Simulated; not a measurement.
## Single-point calculation, with input and output: CaMg2Bi2

The run: single-point calculation of CaMg2Bi2 (P-3m1, 5 atoms in the cell). Method and program: DFT, PBE, plane waves, PAW, no spin polarisation.

The structure derives from an entry of the Crystallography Open Database. Figures and captions count atoms from 1; the log counts them from 0 in places.

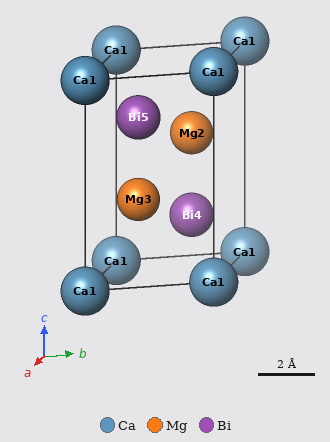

**Figure 1.** The input geometry (spheres-only view of the cell of the calculation, seen slightly off an axis; atoms are numbered from 1 in the order of the input).

**Input**
```yaml
crystal:
  lattice:
    - [4.7965716404, 0.0, 0.0]
    - [-2.3982858202, 4.1539528916, 0.0]
    - [0.0, 0.0, 7.7383527423]
  atoms:
    - { symbol: Ca, position: [0.0, 0.0, 0.0] }
    - { symbol: Mg, position: [0.3333333333, 0.6666666667, 0.6271685116] }
    - { symbol: Mg, position: [0.6666666667, 0.3333333333, 0.3728314884] }
    - { symbol: Bi, position: [0.3333333333, 0.6666666667, 0.2374303483] }
    - { symbol: Bi, position: [0.6666666667, 0.3333333333, 0.7625696517] }
basis:
  ecutwfc: 240.0
kpoints:
  mp_grid: { grid: [9, 9, 6] }
  band_path:
    path:
      - [[0.0, 0.0, 0.0], [0.5, 0.0, 0.0], [0.33333333, 0.33333333, 0.0], [0.0, 0.0, 0.0], [0.0, 0.0, 0.5], [0.5, 0.0, 0.5], [0.33333333, 0.33333333, 0.5], [0.0, 0.0, 0.5]]
      - [[0.5, 0.0, 0.5], [0.5, 0.0, 0.0]]
      - [[0.33333333, 0.33333333, 0.5], [0.33333333, 0.33333333, 0.0]]
    npoints: 14
hamiltonian:
  xc: pbe
scf:
  occupations: { method: fixed }
  n_extra_bands: 12
output:
  forces: true
  stress: true
  eigenvalues: true
  populations: true
  dos: { projected: true, de: 0.02, nscf_kmesh: { grid: [14, 14, 9] } }
  bader: true
  write_density: true
  write_potential: true
  elf: true
  volumetric_format: npy
```

Run on 1 thread of Arm Neoverse V2, 24 GiB of memory available, shared host.

Run as:
```bash
dft run input.yaml --threads 1 --pin off --max-ram 2560MiB --backend cpu --events-out ev --progress --plain --runs-dir out
```

**The program's output**
```
Warning: basis.ecutwfc = 240 eV is below the records' recommended 420 eV, and the density's cutoff is lower with it unless basis.ecutrho_ratio is high enough to keep the records' density cutoff: compare with a run at a higher cutoff
scf.n_extra_bands = 12 over 30 filled bands (N_el = 60.0): the run solves 42 bands
Engine: dft, aarch64-unknown-linux-gnu
Pseudopotentials: kind: paw
Pseudopotential: Ca, paw, valence charge 10, recommended cutoff 420 eV (normal), Ca.paw
Pseudopotential: Mg, paw, valence charge 10, recommended cutoff 420 eV (normal), Mg.paw
Pseudopotential: Bi, paw, valence charge 15, recommended cutoff 420 eV (normal), Bi.paw
Functional definition: PBE
  parameter kappa = 0.804
  parameter beta = 0.06672455060314922
  exchange = pbe_x(kappa = kappa, mu = beta*pi^2/3)
  correlation = pbe_c(beta = beta)
Crystal: 5 atoms, lattice volume = 154.185 Å³
Basis set: ecut = 240 eV, 1303 PW (Γ), exchange–correlation on 50×50×80 points (8 copies of the dense FFT grid, shifted against one another)
Bands: 42, of which v1, the nominal top of the filled ones, is band 30 counted from 1 (29 counted from 0)
Symmetry: 12 space group operations
Space group: P-3m1 (ITA 164), of the structure as read, at distance tolerance 5.4e-5 Å
k-points: 62 of 486
Non-local potential: Ca, projectors of the file, l = 0: 3, l = 1: 2, l = 2: 2
Non-local potential: Mg, projectors of the file, l = 0: 3, l = 1: 2, l = 2: 1
Non-local potential: Bi, projectors of the file, l = 0: 2, l = 1: 2, l = 2: 2, l = 3: 2
PAW form: soft (Blöchl's): semilocal exchange-correlation on the pseudo side does not see the compensation charge
PAW one-centre angular grid: Ca, 110 points (default); XC on 64 Gauss nodes
PAW one-centre angular grid: Mg, 110 points (default); XC on 64 Gauss nodes
PAW one-centre angular grid: Bi, 590 points (default); XC on 64 Gauss nodes
Initial density: superposition of atomic densities (neutral atoms: chi_scale 0, normalization atom), corrected by the library's trained network
Initial wavefunctions: pseudopotential atomic-orbital guess
Functional: x = pbe(κ = 0.804, μ = 0.2195149727645171), c = pbe(β = 0.06672455060314922)
SCF iter   1: F=—  HF=-30456.008481 eV  |F-HF|=—  |Δ(HF+E_count)|=         —  Δρ=1.42e-2  dr2=1.50e-1  ethr=1.77e-3  ⟨swp⟩=5.1  Hψ=10392  notcnv=0  defer=572
preconditioner: auto → Resta (q_TF=auto, 2.331 Å⁻¹)  ε∞=3.2  [insulator: Δε(μ)=0.364 eV  Ē_g=8.029 eV  n_scr=34 (ndim 8)  ℏωp=12.0 eV  f_vac=0.025  ε∞_Penn≈3.2]
SCF iter   2: F=—  HF=-30455.956297 eV  |F-HF|=—  |Δ(HF+E_count)|=   5.22e-2  Δρ=6.04e-3  dr2=2.16e-2  ethr=2.51e-4  ⟨swp⟩=2.0  Hψ=4381  notcnv=0  defer=608
SCF iter   3: F=—  HF=-30455.954913 eV  |F-HF|=—  |Δ(HF+E_count)|=   1.38e-3  Δρ=1.37e-3  dr2=1.70e-3  ethr=3.60e-5  ⟨swp⟩=2.0  Hψ=3519  notcnv=0  defer=618
SCF iter   4: F=—  HF=-30455.955341 eV  |F-HF|=—  |Δ(HF+E_count)|=   4.28e-4  Δρ=2.91e-4  dr2=3.83e-4  ethr=2.83e-6  ⟨swp⟩=2.0  Hψ=2752  notcnv=0  defer=619
SCF iter   5: F=—  HF=-30455.955320 eV  |F-HF|=—  |Δ(HF+E_count)|=   2.09e-5  Δρ=9.11e-5  dr2=1.64e-5  ethr=6.39e-7  ⟨swp⟩=2.1  Hψ=2665  notcnv=0  defer=589
SCF iter   6: F=—  HF=-30455.955388 eV  |F-HF|=—  |Δ(HF+E_count)|=   6.82e-5  Δρ=2.35e-5  dr2=1.40e-6  ethr=2.73e-8  ⟨swp⟩=2.0  Hψ=4132  notcnv=0  defer=529
SCF iter   7: F=—  HF=-30455.955390 eV  |F-HF|=—  |Δ(HF+E_count)|=   1.27e-6  Δρ=6.42e-6  dr2=1.09e-7  ethr=2.33e-9  ⟨swp⟩=2.0  Hψ=4049  notcnv=0  defer=531
SCF iter   8: F=-30455.955390 eV  HF=-30455.955390 eV  |F-HF|=9.20e-9  |Δ(HF+E_count)|=   1.40e-7  Δρ=2.07e-6  dr2=8.33e-9  ethr=1.67e-10  ⟨swp⟩=18.6  Hψ=22725  notcnv=0
SCF 1 converged in 8 iterations: F = -30455.955390 eV  dr2 = 8.33e-9
  greatest PAW one-centre occupation: 1.004 electrons in one spin orbital (limit 2), on the Mg atom at site 2 (counted from 0), in its partial waves of l = 1
```

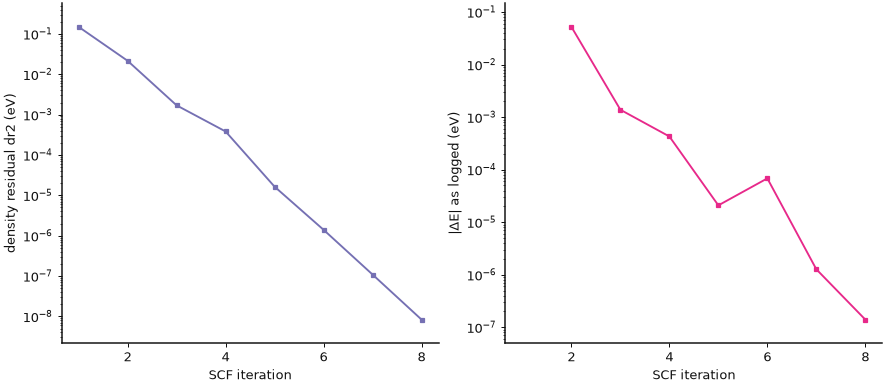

**Figure 2.** Convergence of the self-consistent field: density residual dr2 and size of the energy change against the SCF iteration. The residual falls at every step.

```
NSCF: frozen V_eff on 129 k-points
NSCF: frozen V_eff on 184 k-points
SCF converged after 8 iterations
Free energy (F): -30455.955390 eV
Harris-Foulkes:  -30455.955390 eV  (|F-HF|=9.20e-9)
Internal energy: -30455.955390 eV  (E = F + TS)
E sigma→0 (E₀):  -30455.955390 eV
Fermi energy:    7.346368 eV
--- Per-component energies (eV) ---
  E_band       = -1118.710759
  E_kinetic    = 1059.614413
  E_local      = -7451.767745  (includes V_loc(G=0)·N_el)
  E_nonlocal   = 1343.036600
  E_hartree    = 2580.750641
  E_xc         = -500.276667
  E_vxc        = -538.027844  (∫ρ·V_xc dr)
  E_paw        = -22766.182015  (= ΣΔE_a)
  E_vpaw       = -693.053138  (= ΣTr[D̂ρ^β])
  E_aug_tail   = -0.014316  (compensation charges beyond the density's cutoff)
  E_ewald      = -4721.116299
  E_smearing   = -0.000000  (= −TS)
  E_closure    = 0.000000  (closes the sum)
  Σ components = -30455.955390   (vs F -30455.955390, Δ=0.00e0)
--- Forces (eV/Å), atoms counted from 1 ---
  atom   1  Ca     0.00000000     0.00000000     0.00000000
  atom   2  Mg     0.00000000     0.00000000    -0.00002203
  atom   3  Mg     0.00000000    -0.00000000     0.00002203
  atom   4  Bi     0.00000000     0.00000000    -0.00019430
  atom   5  Bi     0.00000000    -0.00000000     0.00019430
  max |Σ_I F_I| component: 9.25e-18 eV/Å
--- Stress (GPa, compression-positive) ---
        0.007932      -0.000000       0.000000
       -0.000000       0.007932      -0.000000
        0.000000      -0.000000      -0.003602
  P = ⅓ Tr σ = 0.0041 GPa (0.041 kbar)
--- Band table (eV; the first three rows and the last of 62) ---
  k-point 0: bands = ["-69.2800", "-69.2788", "-36.0246", "-36.0224", "-36.0114", "-36.0114", "-36.0034", "-36.0034", "-34.5007", "-15.4800", "-15.4779", "-15.4779", "-14.8912", "-14.8912", "-14.8659", "-14.8557", "-14.8458", "-14.8458", "-14.8135", "-14.8135", "-14.8074", "-14.8074", "-3.6938", "-3.0469", "3.1252", "6.2239", "6.2239", "7.3141", "7.3141", "7.3464", "7.7170", "8.1808", "9.5205", "9.7026", "9.7026", "10.2570", "10.2570", "10.9430", "10.9430", "12.2482", "12.9862", "13.3610"]
  k-point 1: bands = ["-69.2793", "-69.2783", "-36.0158", "-36.0099", "-36.0099", "-36.0084", "-36.0029", "-36.0029", "-34.4990", "-15.4773", "-15.4773", "-15.4729", "-14.8639", "-14.8639", "-14.8525", "-14.8338", "-14.8338", "-14.8248", "-14.8139", "-14.8139", "-14.7995", "-14.7995", "-3.6568", "-3.0984", "3.2849", "6.2727", "6.2727", "6.4835", "7.2165", "7.2165", "8.1261", "8.5384", "9.6963", "9.6963", "9.7314", "10.3423", "10.3423", "11.1223", "11.1223", "11.8014", "12.8723", "12.8723"]
  k-point 2: bands = ["-69.2796", "-69.2780", "-36.0158", "-36.0131", "-36.0131", "-36.0037", "-36.0037", "-36.0004", "-34.4992", "-15.4776", "-15.4776", "-15.4698", "-14.8691", "-14.8691", "-14.8327", "-14.8327", "-14.8309", "-14.8171", "-14.8160", "-14.8160", "-14.8103", "-14.8103", "-3.5525", "-3.2323", "3.7063", "5.5212", "6.3985", "6.3985", "6.9916", "6.9916", "8.2278", "8.8812", "9.6205", "9.6205", "10.4248", "10.6779", "10.6779", "11.3924", "11.3924", "11.4475", "12.2848", "12.2848"]
  k-point 61: bands = ["-69.2800", "-69.2800", "-36.0237", "-36.0214", "-36.0214", "-36.0168", "-36.0138", "-36.0138", "-34.5023", "-15.4908", "-15.4824", "-15.4824", "-14.8788", "-14.8773", "-14.8773", "-14.8726", "-14.8726", "-14.8561", "-14.8459", "-14.8386", "-14.8353", "-14.8353", "-2.9575", "-2.9575", "3.5711", "3.5711", "4.6055", "4.6385", "6.1753", "6.1753", "8.9706", "8.9706", "10.1297", "10.3371", "10.8190", "10.8190", "11.1538", "11.1538", "12.0633", "12.5271", "12.9478", "12.9478"]
--- Löwdin populations: 5 sites ---
  site symbol       q [e]
     0     Ca      8.4509
     1     Mg      8.7377
     2     Mg      8.7377
     3     Bi     16.7037
     4     Bi     16.7037
  spilling = 0.011106 (of n_electrons = 60.000000)
--- Bader charges: 5 sites ---
  site symbol  charge [e]  shift [e]
     0     Ca      1.3636     0.0000
     1     Mg      1.4435     0.0000
     2     Mg      1.4435     0.0000
     3     Bi     -2.1253     0.0000
     4     Bi     -2.1253     0.0000
  estimated error of the sums over rays = 6.4e-4 e
```

**File bader_charges.tsv**
```
# site	symbol	x_ang	y_ang	z_ang	partial_charge_e	electrons	volume_ang3	relative_density_drop	shared_charge_e	partial_wave_shift_e
# quadrature_error_electrons = 6.4e-4
0	Ca	0.0000	0.0000	0.0000	1.36364	18.63636	16.78	-	1.36364	0.00000
1	Mg	0.0000	2.7693	4.8533	1.44347	10.55653	9.47	-	1.44347	0.00001
2	Mg	2.3983	1.3847	2.8851	1.44350	10.55650	9.47	-	1.44350	0.00001
3	Bi	0.0000	2.7693	1.8373	-2.12533	85.12533	59.23	-	-2.12533	0.00001
4	Bi	2.3983	1.3847	5.9010	-2.12528	85.12528	59.23	-	-2.12528	0.00001
```

**Key numbers**

- outcome: converged
- space group (tolerance 0.01 Å): P-3m1 (164)
- electrons treated: 60
- free energy: −30455.9554 eV
- Fermi energy: 7.346 eV
- gap on the k-point mesh: 0.37 eV
- gap on the band path: 0.37 eV
- pressure: 0.00 GPa
- largest force (length of the vector): under 0.001 eV/Å
- wall time: 60 s
- peak memory: 0.52 GiB

**Remarks**

These settings are looser than, or depart from, a standard set-up, so the numbers are not reference values for this system. The program warns: the cutoff is below the recommended one. Spin–orbit coupling is left out, which matters for Bi.
